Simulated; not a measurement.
# Na_Li (+1) in a 54-atom cell of LiF (Fm-3m)

Aim: the structure, spin and electronic states of Na_Li in LiF (Fm-3m) with charge +1. The model is a cell of 54 host atoms with 1 Li taken out and 1 Na put in.

Program: an electronic-structure code. Level of theory: plane-wave PAW DFT, PBEsol; relaxation and single points of a defect supercell at fixed charge in a uniform background. Results are calculated unless marked as measured.

## (1) Set-up

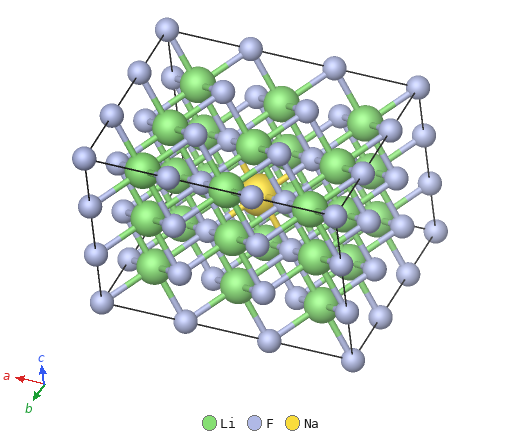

The cell as given, from a free direction (lithium green, fluorine light blue, sodium yellow). Bonds to atoms that aren't drawn are left out. Some periodic images of atoms are drawn too.

The cell holds 54 atoms: 26 Li, 27 F and 1 Na. Its edges and angles: a = 8.499 Å, b = 8.499 Å, c = 8.499 Å, α = 60.0°, β = 60.0°, γ = 60.0°. It derives from LiF (space group Fm-3m). Nearest the centre at fractional (0.667, 0.667, 0.333): Na51 at 0.00 Å, F28 at 2.00 Å, F34 at 2.00 Å, F32 at 2.00 Å, F44 at 2.00 Å, F46 at 2.00 Å, F50 at 2.00 Å, Li13 at 2.83 Å. The cell carries charge +1.

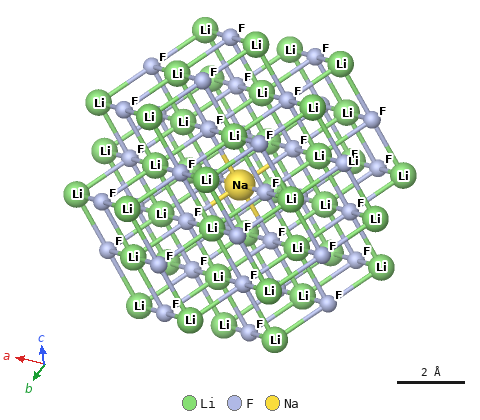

The atoms within 5 Å of the centre.

As a file:

```xyz
54
Lattice="0.0000 6.0099 6.0099 6.0099 0.0000 6.0099 6.0099 6.0099 0.0000" Properties=species:S:1:pos:R:3 pbc="T T T"
Li    0.0000    0.0000    0.0000
F     2.0033    2.0033    2.0033
Li    2.0033    2.0033    0.0000
F     4.0066    4.0066    2.0033
Li    4.0066    4.0066    0.0000
F     6.0099    6.0099    2.0033
Li    2.0033    0.0000    2.0033
F     4.0066    2.0033    4.0066
Li    4.0066    2.0033    2.0033
F     6.0099    4.0066    4.0066
Li    6.0099    4.0066    2.0033
F     8.0132    6.0099    4.0066
Li    4.0066    0.0000    4.0066
F     6.0099    2.0033    6.0099
Li    6.0099    2.0033    4.0066
F     8.0132    4.0066    6.0099
Li    8.0132    4.0066    4.0066
F    10.0165    6.0099    6.0099
Li    0.0000    2.0033    2.0033
F     2.0033    4.0066    4.0066
Li    2.0033    4.0066    2.0033
F     4.0066    6.0099    4.0066
Li    4.0066    6.0099    2.0033
F     6.0099    8.0132    4.0066
Li    2.0033    2.0033    4.0066
F     4.0066    4.0066    6.0099
Li    4.0066    4.0066    4.0066
F     6.0099    6.0099    6.0099
Li    6.0099    6.0099    4.0066
F     8.0132    8.0132    6.0099
Li    4.0066    2.0033    6.0099
F     6.0099    4.0066    8.0132
Li    6.0099    4.0066    6.0099
F     8.0132    6.0099    8.0132
Li    8.0132    6.0099    6.0099
F    10.0165    8.0132    8.0132
Li    0.0000    4.0066    4.0066
F     2.0033    6.0099    6.0099
Li    2.0033    6.0099    4.0066
F     4.0066    8.0132    6.0099
Li    4.0066    8.0132    4.0066
F     6.0099   10.0165    6.0099
Li    2.0033    4.0066    6.0099
F     4.0066    6.0099    8.0132
Li    4.0066    6.0099    6.0099
F     6.0099    8.0132    8.0132
Li    6.0099    8.0132    6.0099
F     8.0132   10.0165    8.0132
Li    4.0066    4.0066    8.0132
F     6.0099    6.0099   10.0165
Na    6.0099    6.0099    8.0132
F     8.0132    8.0132   10.0165
Li    8.0132    8.0132    8.0132
F    10.0165   10.0165   10.0165
```

The host's dielectric constants go in as inputs: 2.09 for the electrons alone, 9.46 with the ions, from a response run on this crystal (DFPT, PBEsol) at that run's own cell.

The cell's shortest repeat is 8.5 Å.

The run is spin-polarised, with the moment locked to 1 μB.

## (2) Relaxing the atoms, PBEsol

Random displacements of about 0.05 Å break the site symmetry at the start, so that the relaxation can reach a distorted minimum if there is one. Forces are taken at one point at (¼, ¼, ¼). The cell holds 1 electron fewer than the neutral one, with a uniform background that keeps it neutral on the whole. The electron count is odd, so at least one spin is unpaired; this run locks the moment at 1 μB.

qp1_M1.relax/input.yaml

```yaml
crystal:
  lattice:
    - [0.0, 2.00329385, 2.00329385]
    - [2.00329385, 0.0, 2.00329385]
    - [2.00329385, 2.00329385, 0.0]
  atoms:
    - { symbol: Li, position: [0.0, 0.0, 0.0] }
    - { symbol: F, position: [0.5, 0.5, 0.5] }
  supercell: [3, 3, 3]
  defects: [{ substitution: { at: 50, symbol: Na } }]
total_charge: 1
basis:
  ecutwfc: 420
  xc_grid: 2
hamiltonian:
  xc: pbesol
  pseudopotentials: { kind: paw, paw: { folder: soft_1 }, xc_functional: pbe }
kpoints:
  mp_grid: { grid: [1, 1, 1], shift: [0.25, 0.25, 0.25] }
magnetization:
  spin_polarized: true
  initial_magnetization: 1
  spin_locking: { lock_magnetization: hard }
scf:
  occupations: { method: fixed }
  max_iter: 60
output:
  forces: true
  charged_corrections: { epsilon: 2.09, static_epsilon: 9.46 }
relax:
  f_tol: 0.02
  max_steps: 80
  random_displacement: { amplitude: 0.05, seed: 3129 }
checkpoint:
  write: "../qp1_M1.relax.run"
  compress: false
  write_wavefunctions: true
  write_every: 100000
```

Run with:

```console
> dft run input.yaml --threads 4 --pin off --max-ram 7536MiB --backend cpu --events-out ev --progress --plain --runs-dir out
```

Numbers of over 12 decimals in the logs are rounded to 6 here.

Output:

```text
[... repeated set-up lines and file paths are left out, and long positions are rounded to six places ...]
Engine: dft, aarch64-unknown-linux-gnu
Pseudopotentials: kind: paw
Pseudopotential: Li, paw, valence charge 3, recommended cutoff 420 eV (normal), soft_1/Li.paw
Pseudopotential: F, paw, valence charge 7, recommended cutoff 420 eV (normal), soft_1/F.paw
Pseudopotential: Na, paw, valence charge 9, recommended cutoff 420 eV (normal), soft_1/Na.paw
Functional definition: PBEsol
  exchange = pbesol_x
  correlation = pbesol_c
Crystal: 54 atoms, lattice volume = 434.138 Å³
Basis set: ecut = 420 eV, 8441 PW (Γ), exchange–correlation on 120×120×120 points (8 copies of the dense FFT grid, shifted against one another)
Bands: 192, of which v1, the nominal top of the filled ones, is band 138 counted from 1 (137 counted from 0)
Symmetry: 1 space group operations
k-points: 1
Non-local potential: Li, projectors of the file, l = 0: 3, l = 1: 2, l = 2: 1
Non-local potential: F, projectors of the file, l = 0: 2, l = 1: 2, l = 2: 1
Non-local potential: Na, projectors of the file, l = 0: 3, l = 1: 2, l = 2: 1
PAW form: soft (Blöchl's): semilocal exchange-correlation on the pseudo side does not see the compensation charge
PAW frozen core: F, regenerated for the run's functional, and the local potential with it (the file was generated under x = pbe(κ = 0.804, μ = 0.219515), c = pbe(β = 0.066725))
PAW frozen core: Na, regenerated for the run's functional, and the local potential with it (the file was generated under x = pbe(κ = 0.804, μ = 0.219515), c = pbe(β = 0.066725))
PAW one-centre angular grid: Li, 110 points (default); XC on 64 Gauss nodes
PAW one-centre angular grid: F, 110 points (default); XC on 64 Gauss nodes
PAW one-centre angular grid: Na, 110 points (default); XC on 64 Gauss nodes
Initial density: superposition of atomic densities (chi_scale 0.1, normalization cell, long waves kept (reshape's long-wave potential 0.30 eV rms))
Starting moments: Σ|m| = 1 μB on 54 of 54 sites
Initial wavefunctions: pseudopotential atomic-orbital guess
Functional: x = pbesol(κ = 0.804, μ = 0.123457), c = pbesol(β = 0.046)
SCF iter   1: F=—  HF=-28452.406511 eV  |F-HF|=—  |Δ(HF+E_count)|=         —  Δρ=4.47e-2 (↑3.80e-2 ↓4.47e-2)  dr2=2.07e1  dr2_m=2.24e-1  M=1.000 μB ∫|m|=1.029 μB  β_m=0.30  ethr=3.10e-3  ⟨swp⟩=5.0  Hψ=1162  notcnv=0  defer=90
preconditioner: auto → Resta (q_TF=auto, 2.528 Å⁻¹)  ε∞=2.8  [insulator: Δε(μ)=0.071 eV  Ē_g=19.608 eV  n_scr=112 (ndim 8)  ℏωp=26.1 eV  f_vac=0.000  ε∞_Penn≈2.8]
spin=Collinear: Resta preconditioning applied to the charge; magnetization (m = ρ↑ − ρ↓) channel mixes plain (no charge-response kernel on spin).
SCF iter   2: F=—  HF=-28449.875096 eV  |F-HF|=—  |Δ(HF+E_count)|=    2.53e0  Δρ=3.05e-2 (↑2.51e-2 ↓3.05e-2)  dr2=9.71e0  dr2_m=1.70e-1  M=1.000 μB ∫|m|=1.036 μB  β_m=0.52  ethr=3.10e-3  ⟨swp⟩=2.0  Hψ=683  notcnv=0  defer=102
SCF iter   3: F=—  HF=-28450.459394 eV  |F-HF|=—  |Δ(HF+E_count)|=   5.84e-1  Δρ=3.68e-2 (↑1.32e-2 ↓3.68e-2)  dr2=8.22e0  dr2_m=7.96e-1  M=1.000 μB ∫|m|=1.137 μB  β_m=0.44  ethr=3.10e-3  ⟨swp⟩=2.0  Hψ=691  notcnv=0  defer=102
SCF iter   4: F=—  HF=-28449.402697 eV  |F-HF|=—  |Δ(HF+E_count)|=    1.06e0  Δρ=2.51e-2 (↑5.19e-3 ↓2.51e-2)  dr2=3.14e0  dr2_m=5.60e-1  M=1.000 μB ∫|m|=1.143 μB  β_m=0.48  ethr=2.99e-3  ⟨swp⟩=2.0  Hψ=409  notcnv=0  defer=105
SCF iter   5: F=—  HF=-28449.277844 eV  |F-HF|=—  |Δ(HF+E_count)|=   1.25e-1  Δρ=1.62e-2 (↑4.93e-3 ↓1.62e-2)  dr2=1.34e0  dr2_m=2.16e-1  M=1.000 μB ∫|m|=1.114 μB  β_m=0.46  ethr=1.14e-3  ⟨swp⟩=2.0  Hψ=404  notcnv=0  defer=105
SCF iter   6: F=—  HF=-28449.187255 eV  |F-HF|=—  |Δ(HF+E_count)|=   9.06e-2  Δρ=1.33e-2 (↑4.01e-3 ↓1.33e-2)  dr2=7.00e-1  dr2_m=1.46e-1  M=1.000 μB ∫|m|=1.095 μB  β_m=0.43  ethr=4.88e-4  ⟨swp⟩=2.5  Hψ=475  notcnv=0  defer=105
SCF iter   7: F=—  HF=-28449.143368 eV  |F-HF|=—  |Δ(HF+E_count)|=   4.39e-2  Δρ=9.34e-3 (↑2.31e-3 ↓9.34e-3)  dr2=3.11e-1  dr2_m=8.43e-2  M=1.000 μB ∫|m|=1.092 μB  β_m=0.40  ethr=2.55e-4  ⟨swp⟩=2.5  Hψ=433  notcnv=0  defer=105
SCF iter   8: F=—  HF=-28449.136422 eV  |F-HF|=—  |Δ(HF+E_count)|=   6.95e-3  Δρ=7.36e-3 (↑1.64e-3 ↓7.36e-3)  dr2=2.10e-1  dr2_m=4.78e-2  M=1.000 μB ∫|m|=1.090 μB  β_m=0.34  ethr=1.13e-4  ⟨swp⟩=2.0  Hψ=295  notcnv=0  defer=105
SCF iter   9: F=—  HF=-28449.126285 eV  |F-HF|=—  |Δ(HF+E_count)|=   1.01e-2  Δρ=5.33e-3 (↑9.65e-4 ↓5.33e-3)  dr2=5.51e-2  dr2_m=2.80e-2  M=1.000 μB ∫|m|=1.088 μB  β_m=0.34  ethr=7.63e-5  ⟨swp⟩=2.0  Hψ=346  notcnv=0  defer=105
SCF iter  10: F=—  HF=-28449.126332 eV  |F-HF|=—  |Δ(HF+E_count)|=   4.62e-5  Δρ=5.09e-3 (↑6.62e-4 ↓5.09e-3)  dr2=5.43e-2  dr2_m=2.59e-2  M=1.000 μB ∫|m|=1.089 μB  β_m=0.45  ethr=2.00e-5  ⟨swp⟩=2.0  Hψ=294  notcnv=0  defer=105
SCF iter  11: F=—  HF=-28449.128794 eV  |F-HF|=—  |Δ(HF+E_count)|=   2.46e-3  Δρ=3.67e-3 (↑4.24e-4 ↓3.67e-3)  dr2=4.49e-2  dr2_m=1.25e-2  M=1.000 μB ∫|m|=1.089 μB  β_m=0.36  ethr=1.98e-5  ⟨swp⟩=2.0  Hψ=295  notcnv=0  defer=105
SCF iter  12: F=—  HF=-28449.127219 eV  |F-HF|=—  |Δ(HF+E_count)|=   1.57e-3  Δρ=5.48e-3 (↑1.87e-4 ↓5.48e-3)  dr2=4.44e-2  dr2_m=2.94e-2  M=1.000 μB ∫|m|=1.088 μB  β_m=0.40  ethr=1.63e-5  ⟨swp⟩=2.0  Hψ=293  notcnv=0  defer=105
SCF iter  13: F=—  HF=-28449.127094 eV  |F-HF|=—  |Δ(HF+E_count)|=   1.25e-4  Δρ=4.75e-3 (↑1.92e-4 ↓4.75e-3)  dr2=3.55e-2  dr2_m=2.23e-2  M=1.000 μB ∫|m|=1.088 μB  β_m=0.36  ethr=1.61e-5  ⟨swp⟩=1.0  Hψ=291  notcnv=0  defer=96
SCF iter  14: F=—  HF=-28449.127376 eV  |F-HF|=—  |Δ(HF+E_count)|=   2.82e-4  Δρ=3.84e-3 (↑2.68e-4 ↓3.84e-3)  dr2=2.93e-2  dr2_m=1.42e-2  M=1.000 μB ∫|m|=1.088 μB  β_m=0.25  ethr=1.29e-5  ⟨swp⟩=1.5  Hψ=292  notcnv=0  defer=97
SCF iter  15: F=—  HF=-28449.127430 eV  |F-HF|=—  |Δ(HF+E_count)|=   5.34e-5  Δρ=6.67e-3 (↑1.23e-4 ↓6.67e-3)  dr2=6.72e-2  dr2_m=4.36e-2  M=1.000 μB ∫|m|=1.092 μB  β_m=0.28  ethr=1.07e-5  ⟨swp⟩=2.0  Hψ=349  notcnv=0  defer=103  recentre
SCF iter  16: F=—  HF=-28449.126573 eV  |F-HF|=—  |Δ(HF+E_count)|=   8.56e-4  Δρ=1.87e-3 (↑1.17e-4 ↓1.87e-3)  dr2=6.11e-3  dr2_m=3.44e-3  M=1.000 μB ∫|m|=1.086 μB  β_m=0.19  ethr=1.07e-5  ⟨swp⟩=1.0  Hψ=291  notcnv=0  defer=94
SCF iter  17: F=—  HF=-28449.127032 eV  |F-HF|=—  |Δ(HF+E_count)|=   4.59e-4  Δρ=1.63e-3 (↑8.36e-5 ↓1.63e-3)  dr2=3.65e-3  dr2_m=2.68e-3  M=1.000 μB ∫|m|=1.084 μB  β_m=0.59  ethr=2.22e-6  ⟨swp⟩=1.0  Hψ=336  notcnv=0  defer=93
SCF iter  18: F=—  HF=-28449.127142 eV  |F-HF|=—  |Δ(HF+E_count)|=   1.10e-4  Δρ=1.55e-3 (↑8.08e-5 ↓1.55e-3)  dr2=4.55e-3  dr2_m=2.35e-3  M=1.000 μB ∫|m|=1.085 μB  β_m=0.51  ethr=1.33e-6  ⟨swp⟩=1.0  Hψ=291  notcnv=0  defer=93
[...]
SCF iter  13: F=—  HF=-28449.809443 eV  |F-HF|=—  |Δ(HF+E_count)|=   6.49e-8  Δρ=1.29e-5 (↑2.22e-6 ↓1.29e-5)  dr2=7.70e-7  dr2_m=1.35e-7  M=1.000 μB ∫|m|=1.092 μB  β_m=0.50  ethr=1.06e-10  ⟨swp⟩=2.0  Hψ=477  notcnv=0  defer=96
iter 14 did not close the SCF: its close was put off for a magnetic moment that had not settled (scf_convergence_deferred on its scf_iter line)
SCF iter  14: F=-28449.809443 eV  HF=-28449.809443 eV  |F-HF|=2.19e-8  |Δ(HF+E_count)|=   6.40e-8  Δρ=9.03e-6 (↑5.52e-7 ↓9.03e-6)  dr2=8.63e-8  dr2_m=8.35e-8  M=1.000 μB ∫|m|=1.092 μB  β_m=0.52  ethr=3.64e-11  ⟨swp⟩=2.0  Hψ=868  notcnv=0
iter 15 did not close the SCF: its close was put off for a magnetic moment that had not settled (scf_convergence_deferred on its scf_iter line)
SCF iter  15: F=-28449.809443 eV  HF=-28449.809443 eV  |F-HF|=5.98e-9  |Δ(HF+E_count)|=  2.69e-10  Δρ=1.42e-6 (↑3.96e-7 ↓1.42e-6)  dr2=9.07e-9  dr2_m=1.78e-9  M=1.000 μB ∫|m|=1.092 μB  β_m=0.55  ethr=3.14e-11  ⟨swp⟩=1.0  Hψ=791  notcnv=0
iter 16 did not close the SCF: its close was put off for a magnetic moment that had not settled (scf_convergence_deferred on its scf_iter line)
SCF iter  16: F=-28449.809443 eV  HF=-28449.809443 eV  |F-HF|=1.09e-8  |Δ(HF+E_count)|=  5.71e-10  Δρ=2.62e-6 (↑2.97e-7 ↓2.62e-6)  dr2=1.65e-8  dr2_m=6.68e-9  M=1.000 μB ∫|m|=1.092 μB  β_m=0.45  ethr=3.30e-12  ⟨swp⟩=1.0  Hψ=844  notcnv=0
iter 17 did not close the SCF: its close was put off for a magnetic moment that had not settled (scf_convergence_deferred on its scf_iter line)
SCF iter  17: F=-28449.809443 eV  HF=-28449.809443 eV  |F-HF|=4.91e-9  |Δ(HF+E_count)|=  3.67e-10  Δρ=1.75e-6 (↑2.15e-7 ↓1.75e-6)  dr2=7.55e-9  dr2_m=3.00e-9  M=1.000 μB ∫|m|=1.092 μB  β_m=0.36  ethr=3.30e-12  ⟨swp⟩=1.0  Hψ=680  notcnv=0
iter 18 did not close the SCF: its close was put off for a magnetic moment that had not settled (scf_convergence_deferred on its scf_iter line)
SCF iter  18: F=-28449.809443 eV  HF=-28449.809443 eV  |F-HF|=9.24e-10  |Δ(HF+E_count)|=  1.46e-10  Δρ=6.90e-7 (↑1.56e-7 ↓6.90e-7)  dr2=1.47e-9  dr2_m=4.53e-10  M=1.000 μB ∫|m|=1.092 μB  β_m=0.31  ethr=2.74e-12  ⟨swp⟩=1.0  Hψ=680  notcnv=0
SCF iter  19: F=-28449.809443 eV  HF=-28449.809443 eV  |F-HF|=6.55e-11  |Δ(HF+E_count)|=  4.00e-11  Δρ=2.67e-7 (↑1.27e-7 ↓2.67e-7)  dr2=1.92e-10  dr2_m=6.07e-11  M=1.000 μB ∫|m|=1.092 μB  ethr=1.00e-12  ⟨swp⟩=1.0  Hψ=680  notcnv=0
SCF 6 converged in 19 iterations: F = -28449.809443 eV  dr2 = 1.92e-10
relax step   6: F+E_penalty+E_count = -28449.80944328 eV  Δ(F+E_penalty+E_count) = -9.275e-4 eV  max|allowed force component| = 1.174e-2 eV/Å  Δτ_max = 0.0059 Å  (19 SCF iters, accepted)
NSCF: frozen V_eff on 1 k-points
the search or the solves at the SCF's close may have found levels that the self-consistency loop had missed (the run counts none). By its estimate they hold under 1e-12 electrons; where the run keeps them, the occupations were computed again with them
the band table was solved once a step of the walk had ended and its energy, with any forces and stress, was formed, with the checks that follow a solve (1858 applications of the Hamiltonian). They found nothing against the state; [...]
SCF converged after 19 iterations
Stability checked in part: among states of this total moment the steps that led to this state did not find it unstable. No probe was made; neither looks for a lower state of another moment (fixed_total_moment; see scf.lower_state_search)
Magnetization: 1.0000 μB (138.0000 up, 137.0000 down)
Absolute magnetization: 1.0930 μB (∫|ρ↑−ρ↓|, with the PAW one-centre terms)
Spin contamination: 0.0003 ħ² per cell (⟨S²⟩ above its minimum at these occupations)
Per-site moments (μB) at R_I (Å): [(-0.00011352, 0.784265), (0.046505, 0.816962), (-0.000154017, 0.824119), [... 51 left out ...]
Free energy (F): -28449.809443 eV
Harris-Foulkes:  -28449.809443 eV  (|F-HF|=6.55e-11)
Internal energy: -28449.809443 eV  (E = F + TS)
E sigma→0 (E₀):  -28449.809443 eV
Fermi energy:    1.097811 (↑ 1.062464, ↓ 1.097811) eV
--- Per-component energies (eV) ---
  E_band       = -3226.262255
  E_kinetic    = 5909.574853
  E_local      = -18589.703178  (includes V_loc(G=0)·N_el)
  E_nonlocal   = 2138.937966
  E_hartree    = 6412.282426
  E_xc         = -2336.713677
  E_vxc        = -3018.570295  (∫ρ·V_xc dr)
  E_paw        = -6223.106635  (= ΣΔE_a)
  E_vpaw       = -2491.092921  (= ΣTr[D̂ρ^β])
  E_aug_tail   = 0.026474  (compensation charges beyond the density's cutoff)
  E_ewald      = -15762.308317
  E_core_change = 1.200646  (= ΣΔE_core)
  E_smearing   = -0.000000  (= −TS)
  E_closure    = -0.000000  (closes the sum)
  E_deformation_potential = 15.933125  (in the stress; not in F)
  Σ components = -28449.809443   (vs F -28449.809443, Δ=0.00e0)
--- Forces (eV/Å), atoms counted from 1 ---
  atom   1  Li     0.00198717     0.00513173    -0.00231787
  atom   2  F     -0.00069909    -0.00520405     0.00451866
  [... 25 atoms left out ...]
  atom  28  F     -0.00170268    -0.00206020    -0.00410789
  [... 3 atoms left out ...]
  atom  32  F     -0.00654138    -0.00281508    -0.00486924
  [... 1 atom left out ...]
  atom  34  F     -0.00005194     0.00190595    -0.00422214
  atom  35  Li    -0.00176587    -0.00045388     0.00189907
  [... 8 atoms left out ...]
  atom  44  F     -0.00214471    -0.00181016    -0.00098419
  [... 1 atom left out ...]
  atom  46  F     -0.00070465     0.00197716    -0.00135623
  atom  47  Li     0.00182131    -0.00216450     0.00080955
  [... 2 atoms left out ...]
  atom  50  F     -0.00492450    -0.00017345    -0.00134881
  atom  51  Na     0.00006624     0.00549147     0.00811093
  [... 1 atom left out ...]
  atom  53  Li    -0.00069165    -0.00087559    -0.00124387
  [... 1 atom left out ...]
  max |Σ_I F_I| component: 4.75e-6 eV/Å
--- Charged-cell corrections in eV (Makov–Payne, q = +1.000 e, ε = 9.460) ---
  F (periodic)     = -28449.809443  (uncorrected; the corrections below are reported, never added to it)
  E_corr1          = +0.290309  (monopole, q²α_M/2εL)
  F Makov-Payne    = -28449.519134  (F + E_corr1; no measured alignment; for a localised charge, not one spread in a band: unchecked)
  no potential alignment in this run, which stands beside a crystal: run the host's input off dft write-host-input, and read the two finished runs by dft place-levels (neither reads a slab, a wire or a sheet, whose cell leaves a vacuum)
--- Band table (eV) ---
  k-point 0 ↑: bands = ["-44.9401", "-38.9828", "-38.9604", "-38.9498", [... 184 left out ...] "18.6045", "18.7003", "19.1478", "19.3829"]
  k-point 0 ↓: bands = ["-44.9399", "-38.9833", "-38.9611", "-38.9504", [... 184 left out ...] "18.6092", "18.7007", "19.1495", "19.3898"]
--- Relaxed structure (6 steps of the walk, 6 accepted, 0 SCFs on fresh bases) ---
  F+E_penalty+E_count = -28449.80944328 eV   max|allowed force component| = 1.174e-2 eV/Å
  atoms:
    - { symbol: Li, position: [0.001598, 0.001548, -0.001698] }
    - { symbol: F, position: [0.166895, 0.166517, 0.166851] }
    [... 25 atoms left out ...]
    - { symbol: F, position: [0.490223, 0.489881, 0.509961] }
    [... 3 atoms left out ...]
    - { symbol: F, position: [0.489668, 0.844055, 0.157305] }
    [... 1 atom left out ...]
    - { symbol: F, position: [0.489846, 0.843885, 0.509048] }
    - { symbol: Li, position: [0.329268, 0.666843, 0.670437] }
    [... 8 atoms left out ...]
    - { symbol: F, position: [0.844165, 0.489416, 0.157294] }
    [... 1 atom left out ...]
    - { symbol: F, position: [0.844065, 0.489545, 0.509070] }
    - { symbol: Li, position: [0.667253, 0.328898, 0.670318] }
    [... 2 atoms left out ...]
    - { symbol: F, position: [0.843430, 0.843362, 0.156729] }
    - { symbol: Na, position: [0.666690, 0.666566, 0.333253] }
    [... 1 atom left out ...]
    - { symbol: Li, position: [0.667050, 0.666671, 0.670849] }
    [... 1 atom left out ...]
```

The job ended after 2.1 min (4 threads of Arm Neoverse V1, shared host; peak memory 1.2 GiB).

[end of part 1 of 2]

[Logs are printed without paths, hosts, clocks, repeated set-up lines and the standing remarks that a program may print on its own settings, such as how far it seeks lower states.]

[Hosts, paths, dates, database ids (printed as entryN), source tags and the programs' standing remarks are cut or masked in the printed files.]

[A defect's name tells the site on which it was built; relaxed atoms can leave that site.]

[For some hosts the program warned that the k-mesh of the response run may be too coarse for force constants and the static dielectric constant; such warnings are not shown here.]
